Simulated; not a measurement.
## Where K_Ca puts its levels in the gap of CaO (Fm-3m)

Aim: at which Fermi levels does K_Ca in CaO (Fm-3m) change its charge? The model is a cell of 54 host atoms with 1 Ca taken out and 1 K put in.

Method: place-levels on r2SCAN runs: charge-transition levels and formation energies with image-charge correction and potential alignment at the atomic sites; PAW set soft_1.

## (1) The starting structure

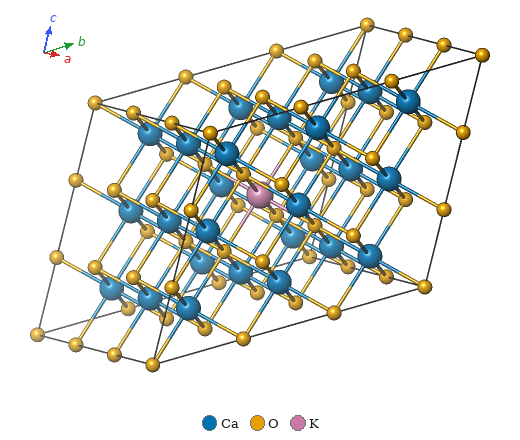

Start, viewed slightly off an axis; calcium blue, oxygen orange, potassium pink. Bonds to atoms that aren't drawn are left out. Some periodic images of atoms are drawn too.

The cell holds 54 atoms: 26 Ca, 27 O and 1 K. Cell: a = 10.173 Å, b = 10.173 Å, c = 10.173 Å, α = 60.0°, β = 60.0°, γ = 60.0°. It derives from CaO (space group Fm-3m). Nearest the centre at fractional (0.667, 0.667, 0.333): K51 at 0.00 Å, O32 at 2.40 Å, O28 at 2.40 Å, O44 at 2.40 Å, O34 at 2.40 Å, O46 at 2.40 Å, O50 at 2.40 Å, Ca45 at 3.39 Å.

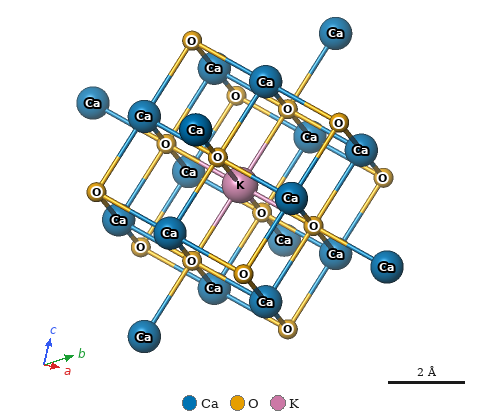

The atoms within 5 Å of the centre.

As a file:

```xyz
54
Lattice="0.0000 7.1931 7.1931 7.1931 0.0000 7.1931 7.1931 7.1931 0.0000" Properties=species:S:1:pos:R:3 pbc="T T T"
Ca    0.0000    0.0000    0.0000
O     2.3977    2.3977    2.3977
Ca    2.3977    2.3977    0.0000
O     4.7954    4.7954    2.3977
Ca    4.7954    4.7954    0.0000
O     7.1931    7.1931    2.3977
Ca    2.3977    0.0000    2.3977
O     4.7954    2.3977    4.7954
Ca    4.7954    2.3977    2.3977
O     7.1931    4.7954    4.7954
Ca    7.1931    4.7954    2.3977
O     9.5908    7.1931    4.7954
Ca    4.7954    0.0000    4.7954
O     7.1931    2.3977    7.1931
Ca    7.1931    2.3977    4.7954
O     9.5908    4.7954    7.1931
Ca    9.5908    4.7954    4.7954
O    11.9885    7.1931    7.1931
Ca    0.0000    2.3977    2.3977
O     2.3977    4.7954    4.7954
Ca    2.3977    4.7954    2.3977
O     4.7954    7.1931    4.7954
Ca    4.7954    7.1931    2.3977
O     7.1931    9.5908    4.7954
Ca    2.3977    2.3977    4.7954
O     4.7954    4.7954    7.1931
Ca    4.7954    4.7954    4.7954
O     7.1931    7.1931    7.1931
Ca    7.1931    7.1931    4.7954
O     9.5908    9.5908    7.1931
Ca    4.7954    2.3977    7.1931
O     7.1931    4.7954    9.5908
Ca    7.1931    4.7954    7.1931
O     9.5908    7.1931    9.5908
Ca    9.5908    7.1931    7.1931
O    11.9885    9.5908    9.5908
Ca    0.0000    4.7954    4.7954
O     2.3977    7.1931    7.1931
Ca    2.3977    7.1931    4.7954
O     4.7954    9.5908    7.1931
Ca    4.7954    9.5908    4.7954
O     7.1931   11.9885    7.1931
Ca    2.3977    4.7954    7.1931
O     4.7954    7.1931    9.5908
Ca    4.7954    7.1931    7.1931
O     7.1931    9.5908    9.5908
Ca    7.1931    9.5908    7.1931
O     9.5908   11.9885    9.5908
Ca    4.7954    4.7954    9.5908
O     7.1931    7.1931   11.9885
K     7.1931    7.1931    9.5908
O     9.5908    9.5908   11.9885
Ca    9.5908    9.5908    9.5908
O    11.9885   11.9885   11.9885
```

The host's dielectric constants go in as inputs: 3.85 for the electrons alone, 16.67 with the ions, computed on the host (DFPT, PBEsol, on the r2SCAN cell), and a cell off the functional's own equilibrium shifts the ionic part.

The cell's shortest repeat is 10.2 Å.

## (2) What was run first

Levels follow from differences of total energies between charge states, each relaxed by itself.

Each atom starts 0.05 Å or so off its site in a random direction: a symmetric start keeps its symmetry, and would miss off-centre moves and Jahn–Teller distortions. Forces are taken at one point at (¼, ¼, ¼). The cell holds 1 electron more than the neutral one, with a uniform background that keeps it neutral on the whole.

The sampling was tested on the host first: at the k-points planned (1x1x1 shifted 0.25 0.25 0.25) its energy lies 0.005 eV an atom from the dense-mesh value, under the bound of 0.02 eV set for this test; that bounds the host's error, not the defect's.

One state's input; the others differ in charge, spin, start and seed, and in occupations where the table says so.

Input file qm1.relax/input.yaml:

```yaml
crystal:
  lattice:
    - [0.0, 2.39769239, 2.39769239]
    - [2.39769239, 0.0, 2.39769239]
    - [2.39769239, 2.39769239, 0.0]
  atoms:
    - { symbol: Ca, position: [0.0, 0.0, 0.0] }
    - { symbol: O, position: [0.5, 0.5, 0.5] }
  supercell: [3, 3, 3]
  defects: [{ substitution: { at: 50, symbol: K } }]
total_charge: -1
basis:
  ecutwfc: 500
  xc_grid: 2
hamiltonian:
  xc: r2scan
  pseudopotentials: { kind: paw, paw: { folder: soft_1 } }
kpoints:
  mp_grid: { grid: [1, 1, 1], shift: [0.25, 0.25, 0.25] }
scf:
  occupations: { method: fixed }
  max_iter: 60
output:
  forces: true
  charged_corrections: { epsilon: 3.85, static_epsilon: 16.67 }
relax:
  f_tol: 0.02
  max_steps: 80
  random_displacement: { amplitude: 0.05, seed: 4441 }
checkpoint:
  write: "../qm1.relax.run"
  compress: false
  write_wavefunctions: true
  write_every: 100000
```

Run with:

```
dft run input.yaml --threads 4 --pin off --max-ram 15073MiB --backend cpu --events-out ev --progress --plain --runs-dir out
```

The relaxed structure is kept and the sampling changed to a 2×2×2 shifted mesh.

The run of this state that the levels use, under r2SCAN:

Input file qm1.point/input.yaml:

```yaml
crystal:
  checkpoint: "../qm1.relax.run"
  host: checkpoint
total_charge: -1
basis:
  ecutwfc: 500
  xc_grid: 2
hamiltonian:
  xc: r2scan
  pseudopotentials: { kind: paw, paw: { folder: soft_1 } }
kpoints:
  mp_grid: { grid: [2, 2, 2], shift: [0.5, 0.5, 0.5] }
scf:
  occupations: { method: fermi_dirac, width: 0.01 }
  max_iter: 60
output:
  forces: true
  eigenvalues: true
  charged_corrections:
    epsilon: 3.85
    static_epsilon: 16.67
    defect_position: [0.666667, 0.666667, 0.333333]
  eigenstates: { localisation: true }
  populations: true
  band_densities: [{ bands: [v1, v1] }, { bands: [c1, c1] }]
  write_density: true
  write_potential: true
  volumetric_format: npy
checkpoint:
  read: "../qm1.relax.run"
  write: "../qm1.point.run"
  compress: false
  write_wavefunctions: false
  write_every: 100000
```

Relaxations under r2SCAN at one point at (¼, ¼, ¼); times on 4 threads of Arm Neoverse V2, shared host:

| charge | moment (μB) | occupations | outcome | steps | largest displacement against the far atoms (Å) | time |
| --- | --- | --- | --- | --- | --- | --- |
| −1 | 0 | fixed | converged | 4 | 0.16 | 65 s |
| 0 | 1 | fixed | converged | 10 | 0.16 | 7 min |
| +1 | 0 | fixed | not converged | - | - | 53 s |
| +1 | 0 | fermi-dirac | converged | 4 | 0.16 | 91 s |
| +1 | 2 | fixed | converged | 4 | 0.16 | 3 min |

Single points under r2SCAN at a 2×2×2 shifted mesh; times on 4 threads of Arm Neoverse V2, shared host:

| charge | moment (μB) | occupations | outcome | time |
| --- | --- | --- | --- | --- |
| −1 | 0 | fermi-dirac | converged | 89 s |
| 0 | 1 | fermi-dirac | converged | 3.9 min |
| +1 | 0 | fermi-dirac | converged | 1.8 min |
| +1 | 2 | fermi-dirac | converged | 3.7 min |

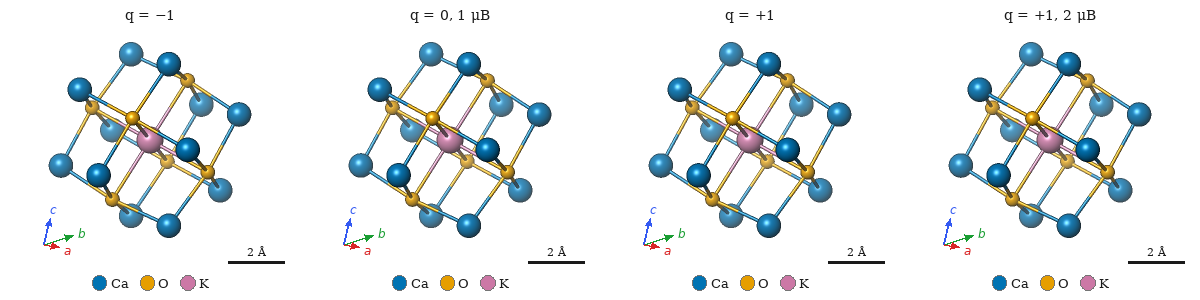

The structures near the centre after relaxation with r2SCAN, by charge.

Distances (Å) from K51 to the nearest atoms after relaxation with r2SCAN:

| charge | moment (μB) | 1. | 2. | 3. | 4. | 5. | 6. |
| --- | --- | --- | --- | --- | --- | --- | --- |
| −1 | 0 | O 2.56 | O 2.56 | O 2.56 | O 2.56 | O 2.56 | O 2.56 |
| 0 | 1 | O 2.55 | O 2.55 | O 2.55 | O 2.55 | O 2.56 | O 2.56 |
| +1 | 0 | O 2.56 | O 2.56 | O 2.56 | O 2.56 | O 2.56 | O 2.56 |
| +1 | 2 | O 2.55 | O 2.55 | O 2.55 | O 2.55 | O 2.55 | O 2.55 |

## (3) Levels against the band edges, r2SCAN

A charged cell interacts with its images and the background, and its potential has another zero than the host's. place-levels removes the first by a point-charge model, screened by the static dielectric constant since the ions have relaxed around the charge, and the second by comparing potentials at atoms far from the defect.

The host is a run of the defect-free crystal in the same cutoffs, grids and k-points, so that basis and sampling errors cancel in part in the differences. The host is run in a cell of 2 atoms on a matching mesh. Its band edges are searched through the zone by a band path, so the gap is smaller than, or equal to, that on the mesh. Chemical potentials are energies per atom of Ca (fcc) and K (bcc), run with the same functional and cutoff.

Input file levels.point.yaml:

```yaml
host:
  run: host.point.run
states: [qm1.point.run, q0_M1.point.run, qp1.point.run, qp1_M2.point.run]
geometry_from:
  qm1.point.run: qm1.relax.run
  q0_M1.point.run: q0_M1.relax.run
  qp1.point.run: qp1.relax_smeared.run
  qp1_M2.point.run: qp1_M2.relax.run
chemical_potentials:
  Ca:
    energy: -1821.671293
    dataset: <sha256 of the dataset>
  K:
    energy: -1542.48138
    dataset: <sha256 of the dataset>
epsilon: 3.85
static_epsilon: 16.67
vertical:
  - { from: qm1.point.run, to: qm1.point_neutral.run }
  - { from: qp1.point.run, to: qp1.point_neutral.run }
  - { from: qp1_M2.point.run, to: qp1_M2.point_neutral.run }
```

Run with:

```
dft place-levels levels.point.yaml -- --threads 4 --pin off --max-ram 15073MiB
```

Numbers of over 12 decimals in the logs are rounded to 6 here.

The log of the run:

```text
[... repeated set-up lines and file paths are left out, and long positions are rounded to six places ...]
(+1/0) 0.010 eV beneath the valence edge (-0.156 eV without the band-filling correction), in the valence band
(0/-1) 0.077 eV above the valence edge, 4.120 eV under the conduction edge
formation energy of charge +1: +5.738 eV with the Fermi level at the valence edge
formation energy of charge 0: +5.728 eV with the Fermi level at the valence edge
formation energy of charge -1: +5.805 eV with the Fermi level at the valence edge
vertical -1 to 0: no energy, since no alignment is typed
  the change from vertical[0].from (qm1.point.run) to vertical[0].to (qm1.point_neutral.run): by its potential at epsilon 3.85 it stands at 0.666 0.667 0.333, with an rms radius of about 6.0 Å (3.5 3.5 3.5 Å across the planes of the cell's vectors); [...]
vertical +1 to 0: no energy, since no alignment is typed
  the change from vertical[1].from (qp1.point.run) to vertical[1].to (qp1.point_neutral.run): by its potential at epsilon 3.85 it is spread over the cell along a vector, with an rms radius of about 6.9 Å (4.0 4.0 4.0 Å across the planes of the cell's [...]
vertical +1 to 0: no energy, since no alignment is typed
  the change from vertical[2].from (qp1_M2.point.run) to vertical[2].to (qp1_M2.point_neutral.run): by its potential at epsilon 3.85 it stands at 0.667 0.666 0.333, with an rms radius of about 6.0 Å (3.5 3.5 3.4 Å across the planes of the cell's vectors); [...]
  edges by r2scan, gap 4.197 eV; the host is sampled to repeats of 20.35 Å
  the defect's cells are sampled to repeats of 20.35 Å, like sampling
  charge +1: -64362.8937 eV with its correction of -0.068 eV, at epsilon 16.67, aligned at sites: -0.2058 eV, mean over 21 atomic sites at or beyond 5.09 Å from the defect at [0.6667, 0.6667, 0.3333], with +0.000000 for the charge's moments and without [...]
  states[3] (qp1_M2.point.run): levels filled in part (TS 0.006 eV): its energy is of no whole electron's
  charge 0: +0.000 eV for its dipole among its images, +0.000 omitted
  states[1] (q0_M1.point.run): levels filled in part (TS 0.005 eV): its energy is of no whole electron's
  charge -1: -64348.0990 eV with its correction of +0.187 eV, at epsilon 16.67, aligned at sites: -0.0494 eV, mean over 21 atomic sites at or beyond 5.09 Å from the defect at [0.6667, 0.6667, 0.3333], with +0.000000 for the charge's moments and without [...]
  charge +1: states[2] (qp1.point.run) stands 0.006 eV higher, with a moment of 0.00 μB against 2.00
  states[2] (qp1.point.run): levels filled in part (TS 0.015 eV): its energy is of no whole electron's
  of states[3] (qp1_M2.point.run): it parts from the run at its places by a charge that spreads by about 3.5 Å along one vector (1.4 Å or more is wide), by its potential at epsilon 3.85, taken for that of held ions (one typed too small widens it), where the [...]
  of states[1] (q0_M1.point.run): its alignment with the host at atomic sites is doubtful: the cell is too small to show whether the defect's potential has decayed: take a larger one; stability_check_not_made
  of states[0] (qm1.point.run): it parts from the run at its places by a charge that spreads by about 3.5 Å along one vector (1.4 Å or more is wide), by its potential at epsilon 3.85, taken for that of held ions (one typed too small widens it), where the cell [...]
  of states[2] (qp1.point.run): how wide its charge is, is not read beside other atoms or cores, and a band state would take no correction. [...]
  of vertical[0].from (qm1.point.run): it parts from the run at its places by a charge that spreads by about 3.5 Å along one vector (1.4 Å or more is wide), by its potential at epsilon 3.85, taken for that of held ions (one typed too small widens it), where [...]
  vertical[0].to (qm1.point_neutral.run): levels filled in part (TS 0.005 eV): its energy is of no whole electron's
  of vertical[0].to (qm1.point_neutral.run): stability_check_not_made
  vertical[1].from (qp1.point.run): levels filled in part (TS 0.015 eV): its energy is of no whole electron's
  of vertical[1].from (qp1.point.run): it parts from the run at its places by a charge that spreads by about 4 Å along one vector (1.4 Å or more is wide), by its potential at epsilon 3.85, taken for that of held ions (one typed too small widens it), where the [...]
  vertical[1].to (qp1.point_neutral.run): levels filled in part (TS 0.005 eV): its energy is of no whole electron's
  of vertical[1].to (qp1.point_neutral.run): stability_check_not_made
  vertical[2].from (qp1_M2.point.run): levels filled in part (TS 0.006 eV): its energy is of no whole electron's
  of vertical[2].from (qp1_M2.point.run): stability_check_not_made; [...]
  vertical[2].to (qp1_M2.point_neutral.run): levels filled in part (TS 0.005 eV): its energy is of no whole electron's
  of vertical[2].to (qp1_M2.point_neutral.run): stability_check_not_made
```

Elapsed: 0.37 s, on 4 threads of Arm Neoverse V2, shared host.

Levels between the charges placed, in eV above the valence top:

|  | gap (eV) | (+1/0) | (0/−1) |
| --- | --- | --- | --- |
| r2SCAN | 4.20 | -0.01 | 0.08 |

Corrections by state:

| charge | moment (μB) | image terms and alignment (eV) | band filling (eV) | ε used | over the lowest of its charge, as the program ranks them, band filling apart (eV) |
| --- | --- | --- | --- | --- | --- |
| +1 | 2.0 | -0.068 | -0.146 | 16.67 | 0.000 |
| 0 | 1.0 | 0.000 | - | - | 0.000 |
| −1 | 0.0 | 0.187 | - | 16.67 | 0.000 |
| +1 | 0.0 | -0.086 | - | 16.67 | 0.006 |

The charged structures listed were also run neutral, and place-levels reads from each pair, by the potential or the spins, how wide the charge is by which they differ; that can be the carrier of either run.

| charge | rms radius (Å) | spread where it is widest against the cell (Å) | wide from (Å) | reading |
| --- | --- | --- | --- | --- |
| +1 | 6.0 | 3.48 | 1.44 | wide |
| −1 | 6.0 | 3.45 | 1.44 | wide |

The neutral runs of these pairs need not share the spin of the lowest neutral state, and very wide values only mean spread over the cell.

From the program's caveats on the states, each cut to its opening words:

- charge +1 (2 μB), −1: it parts from the run at its places by a charge that spreads by about 3.5 Å along one vector (1.4 Å or more is wide), by its potential at epsilon 3.85, taken [...]
- charge +1 (2 μB): a band-filling correction moves a carrier to the host's band edge, which changes its energy by -0.146 eV
- charge +1 (2 μB), 0 (1 μB), −1, +1: its alignment with the host at atomic sites is doubtful: the cell is too small to show whether the defect's potential has decayed: take a larger one
- charge +1 (2 μB), 0 (1 μB): flagged: stability check not made
- charge +1: how wide its charge is, is not read beside other atoms or cores, and a band state would take no correction

Chemical potentials of the elements' reference phases, run alike. Formation energy by charge state (elemental references; gap 4.20 eV):

| charge | at valence top (eV) | at conduction bottom (eV) | correction included (eV) |
| --- | --- | --- | --- |
| +1 | 5.74 | 9.94 | -0.21 |
| 0 | 5.73 | 5.73 | 0.00 |
| −1 | 5.81 | 1.61 | 0.19 |

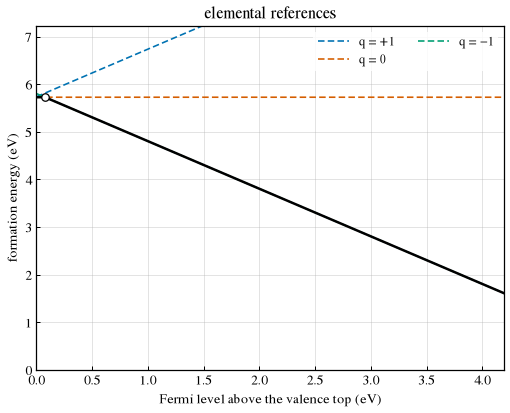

Formation energy against Fermi level; the thick line follows the lowest charge state and circles mark the transition levels.

Charge transition levels, in eV, zero at the valence-band top of the host:

|  | conduction bottom | valence top |
| --- | --- | --- |
| K_Ca | 4.20 | 0.00 |

|  | level | energy (eV) |
| --- | --- | --- |
| K_Ca | (+1/0) | -0.01 |
| K_Ca | (0/−1) | 0.08 |

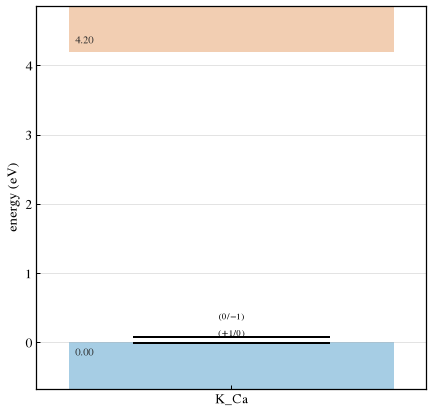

Charge transition levels. Shaded: valence and conduction bands.

## (4) Summary of results

```yaml
gap_of_the_host: 4.20 eV (r2SCAN)
level_plus_1_over_0: 0.01 eV below the valence top (-0.16 eV above the valence top without the band-filling term)
level_0_minus_1: 0.08 eV above the valence top
lowest_of_the_charges_placed_just_above_the_valence_top_0p02_ev: 0
lowest_of_the_charges_placed_just_below_the_conduction_bottom_0p02_ev: −1
lowest_formation_energy_at_mid_gap_of_the_charges_run_elemental_references: 3.71 eV
```

**Reading.** Of the charges placed (−1, 0 and +1), the lowest changes at 0.08 eV (0/−1) above the valence top, in a gap of 4.20 eV. (0/−1) lies nearer to a band edge than the share of the finite-size correction in it (0.19 eV), and that correction holds for a localised charge alone. (0/−1) lies 0.08 eV from a band edge, less than the doubt on such levels. Charges below −1 were not placed, so these runs say nothing of levels that involve them. States placed: +1 at 2 μB and 0 μB; 0 at 1 μB; −1 at 0 μB. Other spin states or structures, where not listed, weren't placed. The program finds carriers beyond a band edge of the host and adds a band-filling term at charge +1 (-0.15 eV); steps to such a charge show no bound level, and a defect level inside a band would be read the same way. K is taken at its element; compounds, which aren't counted here, bound the chemical potentials and would shift these formation energies. The program doubts the alignment of potentials for at least one state, a sign that the cell is small. Limits: r2SCAN makes the gap too small and tends to spread out bound carriers; where a gas molecule sets a chemical potential or the host's formation energy, its binding is uncorrected.

[Logs are printed without paths, hosts, clocks, repeated set-up lines and the standing remarks that a program may print on its own settings, such as how far it seeks lower states.]

[Hosts, paths, dates, database ids (printed as entryN), source tags and the programs' standing remarks are cut or masked in the printed files.]

[Where a table of states has a column of steps, it counts the stored structures, which are thinned; the runs took as many ionic steps or more.]

[A defect's name tells the site on which it was built; relaxed atoms can leave that site.]

[For some hosts the program warned that the k-mesh of the response run may be too coarse for force constants and the static dielectric constant; such warnings are not shown here.]
